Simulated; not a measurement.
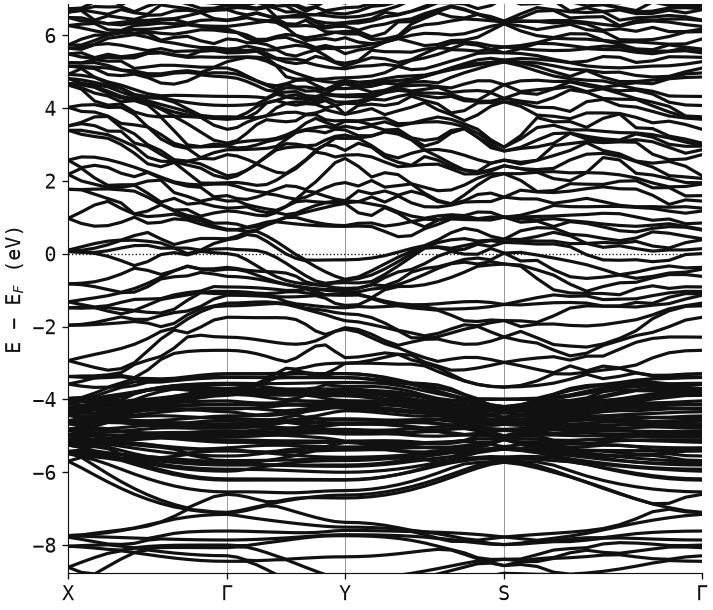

Band structure. Energies are counted from the Fermi level.

System: a (110) slab cut from SnAu (P6_3/mmc), ended by SnAu planes, 20 atoms in the cell; a = 5.67 Å, b = 7.65 Å, c = 23.83 Å, α = 90.00°, β = 90.00°, γ = 90.00°.

Level of theory: DFT PBE, scalar-relativistic, plane waves, PAW, no spin polarisation, 6×5×1 k mesh.

Does this material conduct, going by its bands?

A metal: bands cross the Fermi level along this path.

On which lines of the path do bands cross the Fermi level?

Bands cross the Fermi level on every line of the path.

Spin-orbit coupling is left out, which matters for Au.

Run time: a run of the PBE single point behind this (20 atoms in its input) needed 8.4 min of wall time on 8 threads of Arm Neoverse V1, with a peak memory of 12 GiB. The host was shared, and the program was a development build.
